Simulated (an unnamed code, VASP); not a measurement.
# CuI (Marshite): VASP beside the unnamed code

Aim: how closely do two programs agree when they are given the same cell, functional and k mesh? The cell comes out of the VASP series on this material, whose earlier steps may have relaxed, scaled or displaced it; both programs get it as it stands.

Program: the unnamed code. Level of theory: plane waves, with VASP 6.6.1 beside it; relaxation of cell and atoms at r2SCAN with rVV10. Results are calculated unless marked as measured.

### 1. Set-up

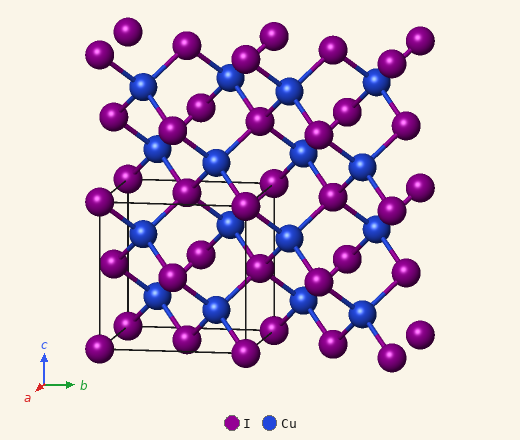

The cell as given, slightly off an axis (iodine purple, copper blue). 1×2×2 cells are drawn. This picture shows the conventional cell, with its axes. Bonds to atoms that aren't drawn are left out. Some periodic images of atoms are drawn too.

### 2. VASP: relaxation of cell and atoms, r2SCAN with rVV10

The relaxed volume is the usual yardstick between codes: its relative difference is about their pressure difference at one cell divided by the bulk modulus.

Lines of VASP's logs that name or quote its potential files are left out.

INCAR

```
SYSTEM = CuI
PREC = Accurate
ENCUT = 450
EDIFF = 1E-06
NELM = 100
ISMEAR = 0
SIGMA = 0.03
LREAL = .FALSE.
ALGO = Normal
METAGGA = R2SCAN
LUSE_VDW = .TRUE.
IVDW_NL = 2
BPARAM = 11.95
CPARAM = 0.0093
LASPH = .TRUE.
NBANDS = 15
LORBIT = 11
LWAVE = .FALSE.
LCHARG = .FALSE.
KPAR = 2
IBRION = 2
NSW = 50
ISIF = 3
EDIFFG = -0.01
```

POSCAR

```
CuI
1.0
    0.0000000000      2.9915341833      2.9915341833
    2.9915341833      0.0000000000      2.9915341833
    2.9915341833      2.9915341833      0.0000000000
I Cu
1 1
Direct
    0.0000000000      0.0000000000      0.0000000000
    0.7500000000      0.7500000000      0.7500000000
```

KPOINTS

```
Automatic mesh
0
Gamma
6 6 6
0 0 0
```

PAW data sets: I and Cu (PBE family, release 64).

Command:

```bash
mpirun -np 2 vasp_std
```

Numbers of over 12 decimals in the logs are rounded to 6 here.

The log of the run:

```text
[banner, memory and clock lines left out]
running    2 mpi-ranks, on    1 nodes
 distrk:  each k-point on    1 cores,    2 groups
 distr:  one band on    1 cores,    1 groups

 POSCAR found type information on POSCAR I Cu
 POSCAR found :  2 types and       2 ions
|                                                                             |
|               ----> ADVICE to this user running VASP <----                  |
|                                                                             |
|     You have switched on vdW-DFT.                                           |
|     This routine was written and supplied by Jiri Klimes. We recommend      |
|     that you carefully read and cite the following publications:            |
|       J. Klimes, D.R. Bowler, A. Michelides                                 |
|          J. Phys.: Cond Matt. 22 022201 (2010)                              |
|       J. Klimes, D.R. Bowler, A. Michelides                                 |
|          Phys. Rev. B. 83, 195131 (2011)                                    |
|     and references therein.                                                 |
|                                                                             |

|                                                                             |
|               ----> ADVICE to this user running VASP <----                  |
|                                                                             |
|     You enforced a specific xc type in the INCAR file but a different       |
|     [... a line on the potential file left out ...]
|     I HOPE YOU KNOW WHAT YOU ARE DOING!                                     |
|                                                                             |

 LDA part: xc-table for (None), standard interpolation
 POSCAR, INCAR and KPOINTS ok, starting setup
 FFT: planning ... GRIDC
 FFT: planning ... GRID_SOFT
 FFT: planning ... GRID
 WAVECAR not read
 entering main loop
       N       E                     dE             d eps       ncg     rms          rms(c)
Total rVV10 correction in eV:      0.5473266    21.4207749
Total rVV10 correction in eV:      0.5473266    21.4207749
DAV:   1     0.617738741940E+02    0.61774E+02   -0.71567E+03   480   0.118E+03
DAV:   2    -0.324211643499E+02   -0.94195E+02   -0.86621E+02   494   0.232E+02
DAV:   3    -0.383957615466E+02   -0.59746E+01   -0.58722E+01   627   0.658E+01
DAV:   4    -0.385546038220E+02   -0.15884E+00   -0.15878E+00   550   0.100E+01
DAV:   5    -0.385619543147E+02   -0.73505E-02   -0.73503E-02   696   0.247E+00    0.621E+00
Total rVV10 correction in eV:      0.5399601    21.4207759
Total rVV10 correction in eV:      0.5399601    21.4207759
DAV:   6    -0.356229067890E+02    0.29390E+01   -0.73132E+00   501   0.705E+01    0.487E+00
Total rVV10 correction in eV:      0.5450031    21.4207760
Total rVV10 correction in eV:      0.5450031    21.4207760
DAV:   7    -0.352332428885E+02    0.38966E+00   -0.12037E+00   599   0.397E+01    0.246E+00
Total rVV10 correction in eV:      0.5513491    21.4207760
Total rVV10 correction in eV:      0.5513491    21.4207760
DAV:   8    -0.352805621756E+02   -0.47319E-01   -0.52600E-01   607   0.210E+01    0.151E+00
Total rVV10 correction in eV:      0.5504467    21.4207760
Total rVV10 correction in eV:      0.5504467    21.4207760
DAV:   9    -0.352343766126E+02    0.46186E-01   -0.19104E-01   515   0.129E+01    0.993E-02
Total rVV10 correction in eV:      0.5510500    21.4207760
Total rVV10 correction in eV:      0.5510500    21.4207760
DAV:  10    -0.352357612996E+02   -0.13847E-02   -0.65603E-03   578   0.652E-01    0.111E-01
Total rVV10 correction in eV:      0.5510338    21.4207760
Total rVV10 correction in eV:      0.5510338    21.4207760
DAV:  11    -0.352358552466E+02   -0.93947E-04   -0.10454E-03   656   0.932E-01    0.870E-02
Total rVV10 correction in eV:      0.5514326    21.4207760
Total rVV10 correction in eV:      0.5514326    21.4207760
DAV:  12    -0.352357932659E+02    0.61981E-04   -0.17966E-04   768   0.331E-01    0.395E-02
Total rVV10 correction in eV:      0.5514318    21.4207760
Total rVV10 correction in eV:      0.5514318    21.4207760
DAV:  13    -0.352357657730E+02    0.27493E-04   -0.78131E-05   599   0.281E-01    0.134E-02
Total rVV10 correction in eV:      0.5514510    21.4207760
Total rVV10 correction in eV:      0.5514510    21.4207760
DAV:  14    -0.352357661605E+02   -0.38748E-06   -0.18290E-05   783   0.753E-02    0.637E-03
Total rVV10 correction in eV:      0.5514642    21.4207760
Total rVV10 correction in eV:      0.5514642    21.4207760
DAV:  15    -0.352357669967E+02   -0.83616E-06   -0.80816E-07   310   0.174E-02
Total rVV10 correction in eV:      0.5514777    21.4207760
Total rVV10 correction in eV:      0.5514777    21.4207760
Total rVV10 correction in eV:      0.5514892    21.4207760
Total rVV10 correction in eV:      0.5514892    21.4207760
   1 F= -.35235767E+02 E0= -.35235767E+02  d E =-.352358E+02
 curvature:   0.00 expect dE= 0.000E+00 dE for cont linesearch  0.000E+00
 trial: gam= 0.00000 g(F)=  0.147E-42 g(S)=  0.860E-04 ort = 0.000E+00 (trialstep = 0.100E+01)
 search vector abs. value=  0.860E-04
 bond charge predicted
       N       E                     dE             d eps       ncg     rms          rms(c)
Total rVV10 correction in eV:      0.5515405    21.4207760
Total rVV10 correction in eV:      0.5515405    21.4207760
DAV:   1    -0.352374361955E+02   -0.16700E-02   -0.25561E-02   480   0.370E+00    0.324E-01
Total rVV10 correction in eV:      0.5508445    21.4207759
Total rVV10 correction in eV:      0.5508445    21.4207759
DAV:   2    -0.352363128830E+02    0.11233E-02   -0.13537E-02   480   0.359E+00    0.124E-01
Total rVV10 correction in eV:      0.5509608    21.4207759
Total rVV10 correction in eV:      0.5509608    21.4207759
DAV:   3    -0.352357978825E+02    0.51500E-03   -0.25232E-03   487   0.166E+00    0.570E-02
Total rVV10 correction in eV:      0.5507847    21.4207759
Total rVV10 correction in eV:      0.5507847    21.4207759
DAV:   4    -0.352357542602E+02    0.43622E-04   -0.18011E-04   600   0.141E-01    0.171E-02
Total rVV10 correction in eV:      0.5508258    21.4207759
Total rVV10 correction in eV:      0.5508258    21.4207759
DAV:   5    -0.352357564986E+02   -0.22384E-05   -0.89820E-06   741   0.490E-02    0.108E-02
Total rVV10 correction in eV:      0.5508228    21.4207759
Total rVV10 correction in eV:      0.5508228    21.4207759
DAV:   6    -0.352357598586E+02   -0.33599E-05   -0.13445E-06   462   0.187E-02    0.236E-03
Total rVV10 correction in eV:      0.5508114    21.4207759
Total rVV10 correction in eV:      0.5508114    21.4207759
DAV:   7    -0.352357602734E+02   -0.41485E-06   -0.56319E-07   296   0.128E-02
Total rVV10 correction in eV:      0.5508058    21.4207759
Total rVV10 correction in eV:      0.5508058    21.4207759
Total rVV10 correction in eV:      0.5508082    21.4207759
Total rVV10 correction in eV:      0.5508082    21.4207759
   2 F= -.35235760E+02 E0= -.35235760E+02  d E =0.672326E-05
 trial-energy change:    0.000007  1 .order   -0.000028   -0.000086    0.000030
 step:   0.7423(harm=  0.7423)  dis= 0.00000  next Energy=   -35.235799 (dE=-0.319E-04)
 reached required accuracy - stopping structural energy minimisation
```

Parts of OUTCAR (step 2):

```text
ion  position               nearest neighbor table
   1  0.000  0.000  0.000-   2 2.59   2 2.59   2 2.59   2 2.59
   2  0.750  0.750  0.750-   1 2.59   1 2.59   1 2.59   1 2.59

  LATTYP: Found a face centered cubic cell.
 ALAT       =     5.9830683666

 Subroutine GETGRP returns: Found 24 space group operations
 (whereof 24 operations were pure point group operations)

The static configuration has the point symmetry T_d .

 Found     16 irreducible k-points:

   k-points           NKPTS =     16   k-points in BZ     NKDIM =     16   number of bands    NBANDS=     15

   dimension x,y,z NGX =    30 NGY =   30 NGZ =   30
   dimension x,y,z NGXF=    60 NGYF=   60 NGZF=   60

   ENCUT  =  450.0 eV  33.07 Ry    5.75 a.u.   7.32  7.32  7.32*2*pi/ulx,y,z

   NELECT =      18.0000    total number of electrons

 k-points in reciprocal lattice and weights: Automatic mesh
   0.00000000  0.00000000  0.00000000       0.005
   0.16666667  0.00000000  0.00000000       0.037
   0.33333333  0.00000000  0.00000000       0.037
   0.50000000  0.00000000  0.00000000       0.019
   0.16666667  0.16666667  0.00000000       0.028
   0.33333333  0.16666667  0.00000000       0.111
   0.50000000  0.16666667  0.00000000       0.111
  -0.33333333  0.16666667  0.00000000       0.111
  -0.16666667  0.16666667  0.00000000       0.056
[...]
-0.33333333  0.33333333  0.16666667       0.111
  -0.33333333  0.50000000  0.16666667       0.056

 average (electrostatic) potential at core
       1 -97.0111       2 -71.0868

 E-fermi :   4.8435

 k-point     1 :       0.0000    0.0000    0.0000
  band No.  band energies     occupation
    ...
      5       2.6928      2.00000
      6       2.6928      2.00000
      7       4.7155      2.00000
      8       4.7155      2.00000
      9       4.7155      2.00000
     10       6.4023      0.00000
     11       9.8839      0.00000
     12       9.8841      0.00000
     13       9.8841      0.00000
     14      13.3547      0.00000
    ...

 k-point     2 :       0.1667    0.0000    0.0000
  band No.  band energies     occupation
    ...
      5       2.6826      2.00000
      6       2.6827      2.00000
      7       3.8021      2.00000
      8       4.5003      2.00000
      9       4.5004      2.00000
     10       7.3003      0.00000
     11       9.9212      0.00000
     12      10.2605      0.00000
     13      10.2606      0.00000
     14      13.8446      0.00000
    ...

 k-point     3 :       0.3333    0.0000    0.0000
  band No.  band energies     occupation
    ...
      5       2.6937      2.00000
      6       2.6938      2.00000
      7       3.0125      2.00000
      8       4.1161      2.00000
      9       4.1162      2.00000
     10       7.3831      0.00000
     11      10.4954      0.00000
     12      10.4955      0.00000
     13      11.6118      0.00000
     14      13.7506      0.00000
    ...

  Total        0.0119659      0.0119659      0.0119659     -0.0000000      0.0000000      0.0000000
  in kB        0.3589457      0.3589457      0.3589457     -0.0000000      0.0000000      0.0000000
  external PRESSURE =       0.3589457 kB  Pullay stress =       0.0000000 kB

  energy-cutoff  :      450.00
  volume of cell :       53.41
      direct lattice vectors                 reciprocal lattice vectors
     0.000000000  2.989047211  2.989047211    -0.167277385  0.167277385  0.167277385
     2.989047211  0.000000000  2.989047211     0.167277385 -0.167277385  0.167277385
     2.989047211  2.989047211  0.000000000     0.167277385  0.167277385 -0.167277385

 POSITION                                       TOTAL-FORCE (eV/Angst)
 -----------------------------------------------------------------------------------
      0.00000      0.00000      0.00000         0.000000     -0.000000      0.000000
      4.48357      4.48357      4.48357        -0.000000      0.000000     -0.000000
 -----------------------------------------------------------------------------------
    total drift:                                0.000008      0.000008      0.000008

  FREE ENERGIE OF THE ION-ELECTRON SYSTEM (eV)
  ---------------------------------------------------
  free  energy   TOTEN  =       -35.2357602734 eV

  energy  without entropy=      -35.2357602734  energy(sigma->0) =      -35.23576027

 reached required accuracy - stopping structural energy minimisation

 total charge
# of ion       s       p       d       tot
------------------------------------------
    1        1.490   2.816   0.060   4.365
    2        0.333   0.294   9.355   9.983
--------------------------------------------------
tot          1.823   3.110   9.415  14.348

[... 3 further parts left out ...]
```

CONTCAR:

```
CuI
   1.00000000000000
     0.0000000000000000    2.9890472111550230    2.9890472111550230
     2.9890472111550230    0.0000000000000000    2.9890472111550230
     2.9890472111550230    2.9890472111550230    0.0000000000000000
  I               Cu
     1     1
Direct
     0.0000000000000000    0.0000000000000000    0.0000000000000000
     0.7500000000000000    0.7500000000000000    0.7500000000000000
```

(Continued in part 2 of 2.)

[Lines on the potential files, build, host, timing and source positions are cut from VASP's logs without a mark.]

[Logs are printed without paths, hosts, clocks, repeated set-up lines and the standing remarks that a program may print on its own settings, such as how far it seeks lower states.]

[Hosts, paths, dates, database ids (printed as entryN), source tags and the programs' standing remarks are cut or masked in the printed files.]
